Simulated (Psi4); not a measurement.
# C2H2 (acetylene): MP3/def2-TZVPPD

Aim: the vertical ionisation energy of C2H2 (acetylene) at MP3/def2-TZVPPD, from 2 runs. 

The calculation is run with Psi4 1.11.

1 further run of the same task is left out (it didn't finish).

**The experiment to reproduce.**

From NIST CCCBDB, for the gas: vertical ionisation energy 11.49 eV.

The runs below are set against these values where they give the same quantity.

## Step 1: The system as given

C2H2 has 4 atoms, charge 0, and is taken as a singlet. SMILES: `C#C`. The shape is that of a PBE0-D4/def2-TZVP optimisation.

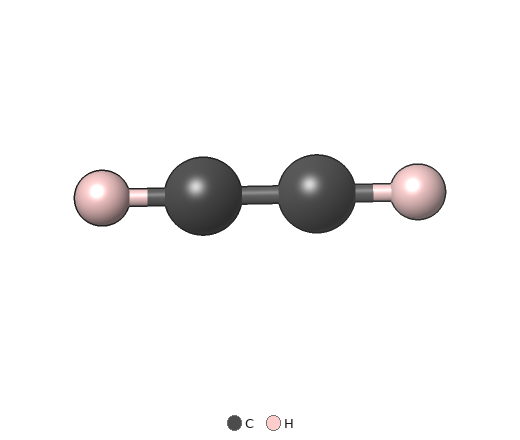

The structure, seen from a chosen angle (carbon dark grey, hydrogen pink).

## Step 2: A single-point energy at MP3/def2-TZVPPD

The input, c2h2.py:

```python
import psi4

psi4.set_memory(1600000000)
psi4.set_num_threads(1)
psi4.core.set_output_file('psi4.out', False)

m = psi4.geometry("""
0 1
C      0.155500    -0.542100     0.200400
C     -0.155500     0.542100    -0.200400
H      0.432200    -1.506500     0.556900
H     -0.432200     1.506500    -0.556900
symmetry c1
no_reorient
no_com
""")

options = {'reference': 'rhf', 'puream': True, 'e_convergence': 1e-09, 'd_convergence': 1e-08, 'scf_type': 'pk', 'num_frozen_docc': 2, 'mp_type': 'conv'}
psi4.set_options(options)

energy_value, wavefunction = psi4.energy("mp3/def2-TZVPPD", return_wfn=True)
print(f'mp3/def2-TZVPPD energy: {energy_value:.10f} Eh')
```

On the command line:

```sh
$ python c2h2.py
```

psi4.out:

```text
[...]
  Running in c1 symmetry.
[...]
  Nuclear repulsion =   24.845404811350292
[...]
  Multiplicity = 1
[...]
  Nalpha       = 7
  Nbeta        = 7
[...]
    Number of basis functions: 108
[...]
   @RHF iter   1:   -76.80559574659978   -8.78627e-01   2.82152e-03 ADIIS/DIIS
[...]
   @RHF iter   8:   -76.85242152536395   -6.23004e-11   5.61353e-09 DIIS
[...]
    Orbital Energies [Eh]
    ---------------------
    Doubly Occupied:
       1A    -11.240989     2A    -11.237034     3A     -1.031309
       4A     -0.765251     5A     -0.680297     6A     -0.412050
       7A     -0.412050
[...]
  @RHF Final Energy:   -76.85242152536395
   => Energetics <=
    Nuclear Repulsion Energy =             24.8454048113502921
    One-Electron Energy =                -151.8376909707833704
    Two-Electron Energy =                  50.1398646340691272
    Total Energy =                        -76.8524215253639511
[...]
 Multipole Moments:
 ------------------------------------------------------------------------------------
     Multipole            Electronic (a.u.)      Nuclear  (a.u.)        Total (a.u.)
 ------------------------------------------------------------------------------------
 L = 1.  Multiply by 2.5417464519 to convert [e a0] to [Debye]
 Dipole X            :          0.0000000            0.0000000            0.0000000
 Dipole Y            :         -0.0000000            0.0000000           -0.0000000
 Dipole Z            :          0.0000000            0.0000000            0.0000000
 Magnitude           :                                                    0.0000000
[...]
	SCS-MP2 Total Energy (a.u.)        :   -77.16116551063227
	SOS-MP2 Total Energy (a.u.)        :   -77.16113857838111
[...]
	SOS-PI-MP2 Total Energy (a.u.)     :   -77.18488604399781
[...]
	MP2 Total Energy (a.u.)            :   -77.16121937513462
[...]
	SCS-MP3 Total Energy (a.u.)        :   -77.16368464948593
[...]
	MP3 Total Energy (a.u.)            :   -77.17129593054922
[...]
```

On the terminal:

```text
mp3/def2-TZVPPD energy: -77.1712959305 Eh
```

Wall time 16 s (1 thread of Intel Xeon Platinum 8559C (Emerald Rapids), shared host); peak memory 1.3 GiB.

## Step 3: The doublet cation

The input, job.json:

```json
{
 "schema_name": "qcschema_input",
 "schema_version": 1,
 "molecule": {
  "schema_name": "qcschema_molecule",
  "schema_version": 2,
  "symbols": ["C", "C", "H", "H"],
  "geometry": [0.29385241, -1.02442053, 0.37870112, -0.29385241, 1.02442053, -0.37870112, 0.81673963, -2.84687241, 1.05238848, -0.81673963, 2.84687241, -1.05238848],
  "molecular_charge": 1,
  "molecular_multiplicity": 2,
  "fix_symmetry": "c1",
  "fix_com": true,
  "fix_orientation": true
 },
 "driver": "energy",
 "model": {
  "method": "mp3",
  "basis": "def2-TZVPPD"
 },
 "keywords": {
  "reference": "uhf",
  "puream": true,
  "e_convergence": 1e-09,
  "d_convergence": 1e-08,
  "scf_type": "pk",
  "num_frozen_docc": 2,
  "maxiter": 100,
  "mp_type": "conv"
 }
}
```

On the command line:

```sh
$ psi4 --qcschema job.json -n 1 --memory 1600MB
```

stdout:

```text
[...]
  Running in c1 symmetry.
[...]
  Nuclear repulsion =   24.845404823087957
[...]
  Multiplicity = 2
[...]
  Nalpha       = 7
  Nbeta        = 6
[...]
    Number of basis functions: 108
[...]
   @UHF iter   1:   -76.46437712163022   -5.37409e-01   1.72320e-03 DIIS/ADIIS
[...]
   @UHF iter   9:   -76.49190742027588   -9.57669e-11   9.57936e-09 DIIS
[...]
   @S^2 Observed:                7.547964997E-01
[...]
    Orbital Energies [Eh]
    ---------------------
    Alpha Occupied:
       1A    -11.625657     2A    -11.621418     3A     -1.438544
       4A     -1.095769     5A     -1.016537     6A     -0.824736
       7A     -0.774115
    Alpha Virtual:
       8A     -0.154975     9A     -0.127896    10A     -0.101800
      11A     -0.080406    12A     -0.038075    13A      0.015615
      14A      0.024810    15A      0.024982    16A      0.053611
      17A      0.053750    18A      0.076257    19A      0.087243
      20A      0.102620    21A      0.128413    22A      0.169609
      23A      0.172043    24A      0.173323    25A      0.174058
[...]
  @UHF Final Energy:   -76.49190742027588
   => Energetics <=
    Nuclear Repulsion Energy =             24.8454048230879572
    One-Electron Energy =                -146.8649255748511280
    Two-Electron Energy =                  45.5276133314872951
    Total Energy =                        -76.4919074202758793
  UHF NO Occupations:
  HONO-2 :    5  A 1.9991812
  HONO-1 :    6  A 1.9986820
[...]
 Multipole Moments:
 ------------------------------------------------------------------------------------
     Multipole            Electronic (a.u.)      Nuclear  (a.u.)        Total (a.u.)
 ------------------------------------------------------------------------------------
 L = 1.  Multiply by 2.5417464519 to convert [e a0] to [Debye]
 Dipole X            :          0.0000000            0.0000000            0.0000000
 Dipole Y            :          0.0000000            0.0000000            0.0000000
 Dipole Z            :          0.0000000            0.0000000            0.0000000
 Magnitude           :                                                    0.0000000
[...]
	SCS-MP2 Total Energy (a.u.)        :   -76.73781893665587
	SOS-MP2 Total Energy (a.u.)        :   -76.73967033943245
[...]
	SOS-PI-MP2 Total Energy (a.u.)     :   -76.75872902552140
[...]
	MP2 Total Energy (a.u.)            :   -76.73411613110272
[...]
	SCS-MP3 Total Energy (a.u.)        :   -76.74333385515388
[...]
	MP3 Total Energy (a.u.)            :   -76.75617580509477
[...]
```

The result, in JSON:

```text
{
 "driver": "energy",
 "model": {
  "method": "mp3",
  "basis": "def2-TZVPPD"
 },
 "success": true,
 "return_result": -76.75617580509477,
 "properties": {
  "calcinfo_nbasis": 108,
  "calcinfo_nmo": 108,
  "calcinfo_nalpha": 7,
  "calcinfo_nbeta": 6,
  "calcinfo_natom": 4,
  "nuclear_repulsion_energy": 24.845404823087957,
  "return_energy": -76.75617580509477,
  "scf_one_electron_energy": -146.86492557485113,
  "scf_two_electron_energy": 45.527613331487295,
  "scf_dipole_moment": [6.412648190234904e-13, 1.1838752200787894e-11, 3.153366456842832e-12],
  "scf_total_energy": -76.49190742027588,
  "scf_iterations": 9,
  "mp2_same_spin_correlation_energy": -0.05162184993717438,
  "mp2_opposite_spin_correlation_energy": -0.1905868608896652,
  "mp2_singles_energy": 0.0,
  "mp2_doubles_energy": -0.2422087108268396,
  "mp2_correlation_energy": -0.24220871082684425,
  "mp2_total_energy": -76.73411613110272
 }
}
```

Run time: 32 s. Hardware: 1 thread of Intel Xeon Platinum 8559C (Emerald Rapids), shared host; peak memory 1.3 GiB.

## Step 4: Summary of results

At MP3/def2-TZVPPD, 2 core orbitals frozen:

| quantity | value |
| --- | --- |
| singlet C2H2: total energy | -77.17130 Eh |
| singlet C2H2: HOMO energy (Hartree–Fock orbitals) | -11.21 eV |
| singlet C2H2: LUMO energy (Hartree–Fock orbitals) | 1.97 eV |
| singlet C2H2: HOMO–LUMO gap (Hartree–Fock orbitals) | 13.18 eV |
| singlet C2H2: correlation energy (2 core orbitals frozen) | -318.9 mEh |
| doublet cation: total energy | -76.75618 Eh |
| doublet cation: HOMO energy (Hartree–Fock orbitals) (highest over α and β) | -20.53 eV |
| doublet cation: LUMO energy (Hartree–Fock orbitals) (lowest over α and β) | -8.62 eV |
| doublet cation: correlation energy (2 core orbitals frozen) | -264.3 mEh |
| doublet cation: ⟨S²⟩ of the reference determinant | 0.755 |
| vertical ionisation energy (to the doublet cation) | 11.296 eV |

In words: The vertical ionisation energy comes to 11.30 eV (260 kcal/mol). The measured vertical value is 11.49 eV (NIST CCCBDB): this level is 0.19 eV (1.7 %) too low.
